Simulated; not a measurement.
# Infrared lines of BP

BP, cubic, space group F4̄3m (No. 216); a = 4.487 Å. Zone-centre modes computed with LDA from force constants that density-functional perturbation theory gave on 4 × 4 × 4 wavevectors, at the computed lattice constants. Each line is drawn with a width of 6 cm⁻¹, chosen for the plot; the lines are those of transverse modes, and the longitudinal ones of polar modes lie higher.

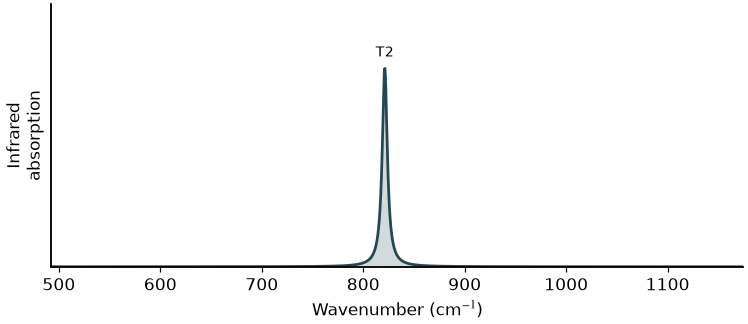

With two atoms in the primitive cell there are 3 optical modes. The two transverse ones lie at 821.2 cm⁻¹; the longitudinal one is lifted by its electric field. The vibrations raise the dielectric constant from 9.14 (electrons alone) to 9.30. By the Lyddane–Sachs–Teller relation the longitudinal partner of the single infrared mode then lies at 829 cm⁻¹.

Run time: 1.9 min on 4 threads of Arm Neoverse V2, shared host (DFPT phonons, LDA, BP, 2 atoms, k-mesh 12×12×12, cutoff 925.2 eV, q-mesh 4×4×4).
